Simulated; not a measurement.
# Cu_Zn-H (0) in a 64-atom cell of ZnS (F-43m), part 2 of 2

One charge state (0) of a complex in ZnS (F-43m), run in a cell of 64 host atoms with 1 Cu put on a site of the host and 1 H added.

Plane-wave PAW DFT, PBE; relaxation and single points of a defect supercell.

So far. Step 2 (Geometry, PBE): Neighbours of the added atoms: H65: S8 1.36, Zn12 2.57, Zn19 2.57 Å.

## 3. Levels and charges at this geometry

Level of this step: plane-wave PAW DFT, PBE; single point of a neutral defect supercell on the structure relaxed with PBE.

The relaxed structure is kept and the sampling changed to a 2×2×2 shifted mesh. This run also reports how far each state near the gap is spread.

The sampling is now a 2×2×2 shifted mesh.

The input, q0.point/input.yaml:

```yaml
crystal:
  checkpoint: "../q0.relax_smeared.run"
  host: checkpoint
basis:
  ecutwfc: 420
  xc_grid: 2
hamiltonian:
  xc: pbe
kpoints:
  mp_grid: { grid: [2, 2, 2], shift: [0.5, 0.5, 0.5] }
scf:
  occupations: { method: fermi_dirac, width: 0.01 }
  max_iter: 100
output:
  forces: true
  eigenvalues: true
  charged_corrections:
    epsilon: 5.95
    static_epsilon: 9.38
    defect_position: [0.5, 0.5, 0.5]
  eigenstates: { localisation: true }
  populations: true
  band_densities: [{ bands: [v1, v1] }, { bands: [c1, c1] }]
  write_density: true
  write_potential: true
  volumetric_format: npy
checkpoint:
  read: "../q0.relax_smeared.run"
  write: "../q0.point.run"
  compress: false
  write_wavefunctions: false
  write_every: 100000
```

Launch:

```
> dft run input.yaml --threads 4 --pin off --max-ram 7536MiB --backend cpu --events-out ev --progress --plain --runs-dir out
```

Numbers of over 12 decimals in the logs are rounded to 6 here.

Output:

```text
[...]
Warning: the atoms were moved onto the symmetric positions of the space group found under crystal.symmetry.tolerance 1.0e-5 (fractional; [...]
Warning: checkpoint.read: the run can stay near the saved state's solution: 30 site(s) moved relative to the saved geometry (max |Δs| = 3.612e-6 fractional); [...]
crystal.checkpoint: the structure is that of <dir>, a `relax` run, at its step 9: its result, under pbe at a charge of 0 e; 65 atoms read, 0 with a starting moment; crystal.structure_sha256 for this input is
[...]
Crystal: 65 atoms, lattice volume = 1290.420 Å³
Basis set: ecut = 420 eV, 25269 PW (Γ), exchange–correlation on 150×150×150 points (8 copies of the dense FFT grid, shifted against one another)
Bands: 357, of which v1, the nominal top of the filled ones, is band 292 counted from 1 (291 counted from 0)
Symmetry: 6 space group operations
[...]
k-points: 2 of 8 (time reversal used)
[...]
iter 1 solved again at ethr=4.93e-6 eV; its pass at ethr=3.10e-3 eV (dr2=2.88e-2 eV) is discarded
[...]
SCF iter   8: F=-138447.624201 eV  HF=-138447.624201 eV  |F-HF|=1.88e-8  |Δ(HF+E_count)|=   1.15e-6  Δρ=1.96e-6  dr2=3.82e-8  ethr=1.71e-11  ⟨swp⟩=18.0  Hψ=6164  notcnv=0
SCF 1 converged in 8 iterations: F = -138447.624201 eV  dr2 = 3.82e-8
[...]
SCF converged after 8 iterations
Free energy (F): -138447.624201 eV
[...]
Internal energy: -138447.624201 eV  (E = F + TS)
E sigma→0 (E₀):  -138447.624201 eV
Fermi energy:    7.220169 eV
[...]
--- Forces (eV/Å), atoms counted from 1 ---
  atom   1  Zn     0.00078439     0.00078439    -0.00078439
  atom   2  Zn     0.00930198    -0.00039332     0.00039332
  [... 5 atoms left out ...]
  atom   8  S      0.08447854     0.08447854    -0.08447854
  [... 22 atoms left out ...]
  atom  31  S      0.02111003    -0.01582606     0.01582606
  [... 12 atoms left out ...]
  atom  44  Zn     0.00382945    -0.00130740     0.00663645
  [... 1 atom left out ...]
  atom  46  S     -0.01582606    -0.01582606    -0.02111003
  [... 4 atoms left out ...]
  atom  51  Zn     0.00382945    -0.00663645     0.00130740
  [... 1 atom left out ...]
  atom  53  S     -0.01582606     0.02111003     0.01582606
  [... 3 atoms left out ...]
  atom  57  Cu    -0.01335903    -0.01335903     0.01335903
  atom  58  Zn     0.00283753     0.00623486    -0.00623486
  atom  59  Zn     0.00623486     0.00623486    -0.00283753
  atom  60  Zn     0.00623486     0.00283753    -0.00623486
  [... 5 atoms left out ...]
  max |Σ_I F_I| component: 7.25e-6 eV/Å
--- Band table (eV) ---
[...]
--- Löwdin populations: 65 sites ---
  site symbol       q [e]
     0     Zn     10.7271
     1     Zn     10.7298
  [... 5 atoms left out ...]
     7      S      6.6203
  [... 22 atoms left out ...]
    30      S      7.0100
  [... 12 atoms left out ...]
    43     Zn     10.7281
  [... 1 atom left out ...]
    45      S      7.0100
  [... 4 atoms left out ...]
    50     Zn     10.7281
  [... 1 atom left out ...]
    52      S      7.0100
  [... 3 atoms left out ...]
    56     Cu     18.4816
    57     Zn     10.7307
    58     Zn     10.7307
    59     Zn     10.7307
  [... 5 atoms left out ...]
  spilling = 0.010690 (of n_electrons = 584.000000)
--- Band densities, each state counted as filled ---
  window                                       electrons  max residual (eV)  cut levels
  bands: [v1, v1]                               2.000000             2.4e-9           1
  bands: [c1, c1]                               2.000000             3.8e-4           0
```

Elapsed: 94 s, on 4 threads of Arm Neoverse V2, shared host; peak memory 4.2 GiB.

The column dr2 measures how far the density is from self-consistency, as an energy; F and HF (Harris–Foulkes) agree once it is small.

Under PBE at a 2×2×2 shifted mesh the largest force component on this structure is 0.08 eV/Å.

From eigenstates.tsv, first k-point; energies on the run's zero. The participation number counts the atoms that a state is spread over, of 65; bands count from 0.

```tsv
spin	band	energy (eV)	occupation	participation	largest share on	share
both	286	5.256	2.00	28.7	Cu57	0.13
both	287	5.256	2.00	28.7	Cu57	0.13
both	288	5.351	2.00	2.7	Cu57	0.60
both	289	5.351	2.00	2.7	Cu57	0.60
both	290	6.073	2.00	3.4	Cu57	0.52
both	291	6.073	2.00	3.4	Cu57	0.52
both	292	8.361	0.00	61.2	Zn12	0.03
both	293	8.746	0.00	35.8	S8	0.09
both	294	9.085	0.00	50.4	S8	0.04
both	295	9.366	0.00	53.8	Zn12	0.03
both	296	9.384	0.00	57.9	Zn12	0.03
```

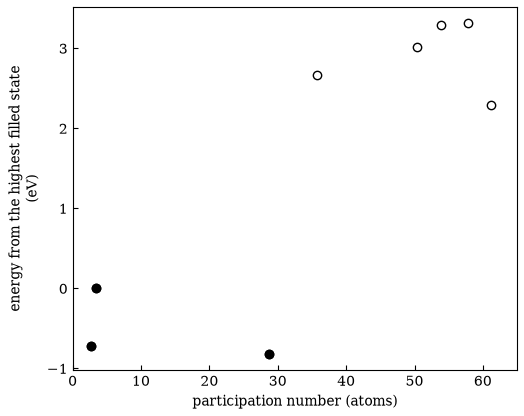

States next to the filling edge at the first k-point: energy against spread. Filled marks are occupied, open marks empty.

Under PBE at the first k-point of a 2×2×2 shifted mesh, the highest filled state is spread over 3 of 65 atoms, and the lowest empty one, 2.29 eV above it, is spread over 61 of 65 atoms.

Valence electrons by atom (Löwdin), nearest atoms first, with the excess over far atoms of the same element, which can also hold differences between inequivalent host sites (the log counts sites from 0):

```tsv
atom	distance from the centre (Å)	electrons	excess
Cu57	0.58	18.482	-
S46	2.35	7.010	-0.069
S53	2.36	7.010	-0.069
S31	2.36	7.010	-0.069
S8	2.70	6.620	-0.458
Zn59	3.82	10.731	0.003
Zn60	3.82	10.731	0.003
Zn58	3.83	10.731	0.003
```

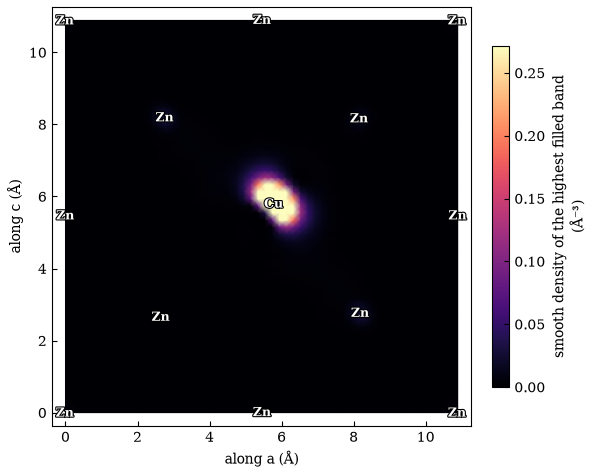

Smooth density of the highest filled band in the ac plane at fractional y = 0.500, through the centre, with atoms of Zn and Cu within 0.45 Å of it.

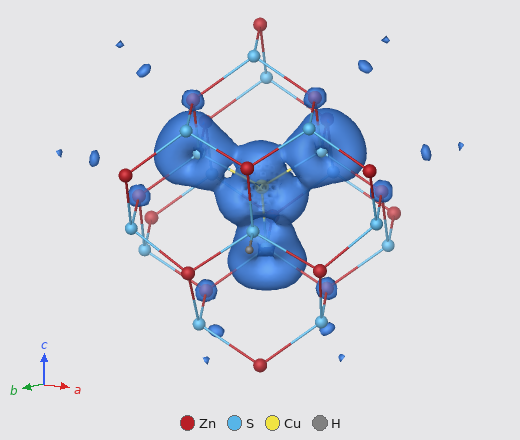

Surface of smooth density of the highest filled band = 0.01 Å⁻³, which holds about 70 % of the integral of its size. Atoms within 5.5 Å of the centre are drawn.

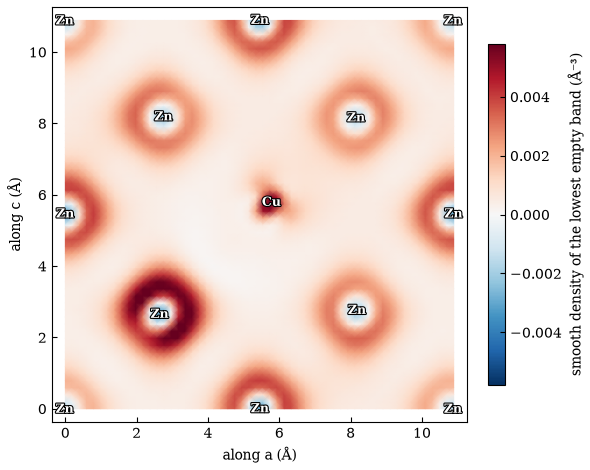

Smooth density of the lowest empty band in the ac plane at fractional y = 0.500, through the centre, with atoms of Zn and Cu within 0.45 Å of it.

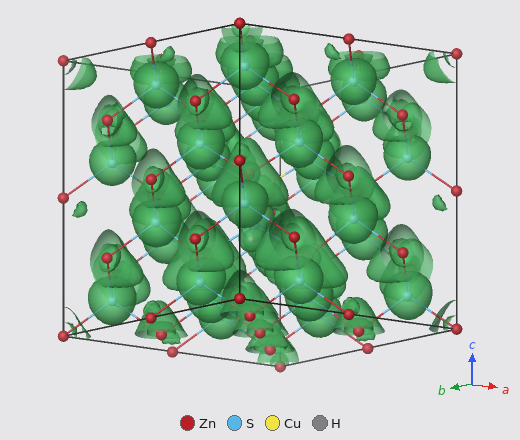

Surfaces of smooth density of the lowest empty band = ±0.0023 Å⁻³, which hold about 50 % of the integral of its size. The two colours are the two signs. Bonds to atoms that aren't drawn are left out.

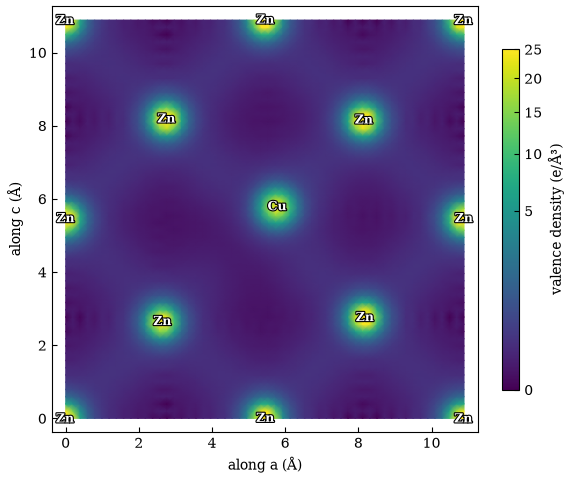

Valence density in the ac plane at fractional y = 0.500, through the centre, with atoms of Zn and Cu within 0.45 Å of it. It is the smooth field of the valence electrons, not physical close to the nuclei. The colour scale is stretched toward low values.

## 4. One more run at this charge

The first relaxation is repeated from another random start, with a change in its input.

The input, q0.try0/input.yaml:

```yaml
crystal:
  lattice:
    - [10.88705284, 0.0, 0.0]
    - [0.0, 0.0, -10.88705284]
    - [0.0, 10.88705284, 0.0]
  atoms:
    - { symbol: Zn, position: [0.0, 0.0, 0.0] }
    - { symbol: Zn, position: [0.0, 0.25, 0.25] }
[... 5 atom lines left out ...]
    - { symbol: S, position: [0.375, 0.375, 0.375] }
[... 3 atom lines left out ...]
    - { symbol: Zn, position: [0.25, 0.25, 0.5] }
[... 6 atom lines left out ...]
    - { symbol: Zn, position: [0.25, 0.5, 0.25] }
[... 8 atom lines left out ...]
    - { symbol: Zn, position: [0.25, 0.75, 0.5] }
[... 2 atom lines left out ...]
    - { symbol: S, position: [0.375, 0.625, 0.625] }
[... 2 atom lines left out ...]
    - { symbol: Zn, position: [0.5, 0.25, 0.25] }
[... 11 atom lines left out ...]
    - { symbol: S, position: [0.625, 0.375, 0.625] }
[... 3 atom lines left out ...]
    - { symbol: Zn, position: [0.5, 0.75, 0.25] }
[... 2 atom lines left out ...]
    - { symbol: S, position: [0.625, 0.625, 0.375] }
[... 3 atom lines left out ...]
    - { symbol: Cu, position: [0.5, 0.5, 0.5] }
    - { symbol: Zn, position: [0.5, 0.75, 0.75] }
[... 6 atom lines left out ...]
    - { symbol: H, position: [0.301703, 0.301703, 0.301703] }
  host:
    repeats: [2, 2, 2]
    atoms:
      - { symbol: Zn, position: [0.0, 0.0, 0.0] }
      - { symbol: Zn, position: [0.0, 0.5, 0.5] }
      # ... 6 more atoms of the perfect host
basis:
  ecutwfc: 420
  xc_grid: 2
hamiltonian:
  xc: pbe
kpoints:
  mp_grid: { grid: [1, 1, 1] }
scf:
  occupations: { method: cold, width: 0.2 }
  max_iter: 100
output:
  forces: true
  charged_corrections:
    epsilon: 5.95
    static_epsilon: 9.38
    defect_position: [0.5, 0.5, 0.5]
relax:
  f_tol: 0.01
  max_steps: 40
  random_displacement: { amplitude: 0.05, seed: 3434 }
```

Output:

```text
[...]
Crystal: 65 atoms, lattice volume = 1290.420 Å³
Basis set: ecut = 420 eV, 25269 PW (Γ), exchange–correlation on 150×150×150 points (8 copies of the dense FFT grid, shifted against one another)
Bands: 357, of which v1, the nominal top of the filled ones, is band 292 counted from 1 (291 counted from 0)
Symmetry: 1 space group operations
k-points: 1
[...]
SCF iter   1: F=—  HF=-138444.924378 eV  |F-HF|=—  |Δ(HF+E_count)|=         —  Δρ=1.11e-3  dr2=2.60e-2  ethr=1.77e-3  ⟨swp⟩=14.0  Hψ=1910  notcnv=0
[...]
SCF iter   8: F=-138444.926173 eV  HF=-138444.926173 eV  |F-HF|=1.72e-7  |Δ(HF+E_count)|=   4.39e-6  S|Δr|=   3.41e-8  Δρ=3.31e-6  dr2=1.43e-7  ethr=4.28e-10  ⟨swp⟩=4.0  Hψ=1237  notcnv=0
SCF 1 converged in 8 iterations: F = -138444.926173 eV  dr2 = 1.43e-7
[...]
relax step   1: F+E_penalty+E_count = -138444.92617655 eV  Δ(F+E_penalty+E_count) = +0.000e0 eV  max|allowed force component| = 9.805e-1 eV/Å  Δτ_max = 0.0000 Å  (8 SCF iters, dr2 threshold 2.50e-6 eV, accepted)
[...]
relax step   2: F+E_penalty+E_count = -138445.57653436 eV  Δ(F+E_penalty+E_count) = -6.504e-1 eV  max|allowed force component| = 5.392e-1 eV/Å  Δτ_max = 0.1092 Å  (7 SCF iters, dr2 threshold 6.01e-5 eV, accepted)
[...]
relax step   5: F+E_penalty+E_count = -138446.09403320 eV  Δ(F+E_penalty+E_count) = -6.329e-2 eV  max|allowed force component| = 9.205e-2 eV/Å  Δτ_max = 0.1935 Å  (10 SCF iters, dr2 threshold 3.60e-6 eV, accepted)
[...]
atom  19  Zn    -0.00415494    -0.00382953    -0.00221109
  [... 11 atoms left out ...]
  atom  31  S     -0.00030192    -0.00131416    -0.00158029
  [... 2 atoms left out ...]
  atom  34  Zn     0.00230294    -0.00251507     0.00411363
  [... 9 atoms left out ...]
  atom  44  Zn    -0.00053483     0.00491310    -0.00106348
  [... 1 atom left out ...]
  atom  46  S      0.00140386     0.00086757     0.00166808
  [... 6 atoms left out ...]
  atom  53  S     -0.00227109     0.00030115     0.00023917
  [... 3 atoms left out ...]
  atom  57  Cu    -0.00257354    -0.00374023     0.00182607
[...]
atom  65  H     -0.00016706     0.00002358    -0.00099382
  max |Σ_I F_I| component: 2.11e-6 eV/Å
--- Band table (eV) ---
[...]
--- Relaxed structure (8 steps of the walk, 8 accepted, 0 SCFs on fresh bases) ---
  F+E_penalty+E_count = -138446.10380533 eV   max|allowed force component| = 4.924e-3 eV/Å
  beside F it holds: electron-count term
  atoms:
    - { symbol: Zn, position: [1.1573818674267559e-5, -0.000553, 0.000461] }
    - { symbol: Zn, position: [-0.000893, 0.250139, 0.251162] }
[...]
- { symbol: S, position: [0.356394, 0.355788, 0.356849] }
[...]
- { symbol: Zn, position: [0.242445, 0.241866, 0.513568] }
[...]
- { symbol: Zn, position: [0.242407, 0.512516, 0.242882] }
[...]
- { symbol: S, position: [0.374085, 0.624009, 0.625048] }
[...]
- { symbol: Zn, position: [0.513154, 0.241821, 0.242843] }
    [... 9 atoms left out ...]
    - { symbol: Zn, position: [0.750820, 0.251808, 0.503014] }
    [... 1 atom left out ...]
    - { symbol: S, position: [0.624589, 0.373513, 0.625046] }
    [... 6 atoms left out ...]
    - { symbol: S, position: [0.624589, 0.624018, 0.374555] }
    [... 3 atoms left out ...]
    - { symbol: Cu, position: [0.530924, 0.530337, 0.531409] }
    [... 7 atoms left out ...]
    - { symbol: H, position: [0.284539, 0.283806, 0.284934] }
[key lines of the parts left out:]
SCF converged after 5 iterations
Free energy (F): -138446.103805 eV
Fermi energy:    6.977674 eV
```

It took 1.8 min on 4 threads; peak memory 1.6 GiB.

What was changed: wide smearing. The energy stays within 0.1 meV, so this change doesn't matter here.

From the caveats of place-levels on the PBE run of this state at a 2×2×2 shifted mesh, each cut to its opening words:

- charge 0: its displacements don't fall off away from the defect: farther atoms stand 0.026 Å off the host's places

## 5. Summary of results

```yaml
charge: 0
total_moment: none, the run has no spin polarisation
energy_gained_in_the_first_finished_relaxation_of_this_state_as_set_up: 1.28 eV, from the start as set up
largest_displacement_from_the_places_given_at_the_start: 0.58 Å
atoms_nearest_to_the_centre: Cu 0.58, S 2.35, S 2.36, S 2.36, S 2.70, Zn 3.82, Zn 3.82, Zn 3.83, Zn 3.83, Zn 3.83, Zn 3.83, Zn 3.84, Zn 3.84, Zn 3.84 Å
highest_filled_state_at_the_first_k_point: spread over 3 of 65 atoms
lowest_empty_state_at_the_first_k_point: 2.29 eV above it, spread over 61 of 65 atoms
```

In words: At charge 0 the cell relaxes by 1.28 eV from its start (a figure that depends in part on that start) in its first finished relaxation; after the last one (PBE) atoms stand up to 0.58 Å from the places given at the start; at the first k-point the highest filled state is spread over 3 of 65 atoms and the lowest empty one lies 2.29 eV above it. place-levels (PBE) holds charge 0 at 0 μB. The energy fell by 1.283 eV from the randomly displaced start; against the sites as typed, Cu57 ends farthest off, by 0.58 Å, once the mean shift is taken out. What this leaves open: PBE makes the gap too small and tends to spread out bound carriers.

[Logs are printed without paths, hosts, clocks, repeated set-up lines and the standing remarks that a program may print on its own settings, such as how far it seeks lower states.]

[Hosts, paths, dates, database ids (printed as entryN), source tags and the programs' standing remarks are cut or masked in the printed files.]

[A defect's name tells the site on which it was built; relaxed atoms can leave that site.]

[For some hosts the program warned that the k-mesh of the response run may be too coarse for force constants and the static dielectric constant; such warnings are not shown here.]
